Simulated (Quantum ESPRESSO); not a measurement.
# Vibrational modes of H₂

H₂ (space group I4/mmm, No. 139). Drawn are two of the zone-centre modes. The arrows give direction and relative size of each atom's displacement. Modes computed with LDA in Quantum ESPRESSO (a plane-wave cutoff of 1007 eV and 12 × 12 × 12 k-points), at the computed lattice constants.

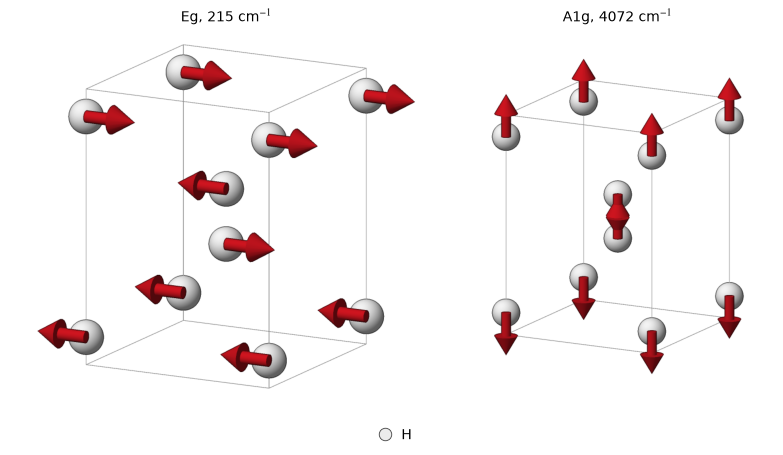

The Eg mode at 215 cm⁻¹ is twofold, so the motion can also point elsewhere. It is seen in Raman scattering. The A1g mode at 4072 cm⁻¹. It is seen in Raman scattering.

The structure is taken as given: this run doesn't tell whether it is the form that the compound takes at room conditions.

Measured cost of this study's runs, whether or not they are used above (LDA, H, 2 atoms, k-mesh 12×12×12, cutoff 74 Ry), on shared hosts:

| program | run | hardware | wall time |
| --- | --- | --- | --- |
| Quantum ESPRESSO's pw.x | SCF | 4 MPI ranks of Arm Neoverse N1 | 3.8 s |
| Quantum ESPRESSO's ph.x | phonons by linear response | 4 MPI ranks of Arm Neoverse N1 | 70 s |
| Quantum ESPRESSO's dynmat.x | zone-centre modes, IR and Raman | 1 thread of Arm Neoverse N1 | 0.67 s |

Each time is that of one step. Some steps read the files of earlier runs, which need not all be listed here.

[This study's Quantum ESPRESSO runs used a patched development version (8.0dev).]
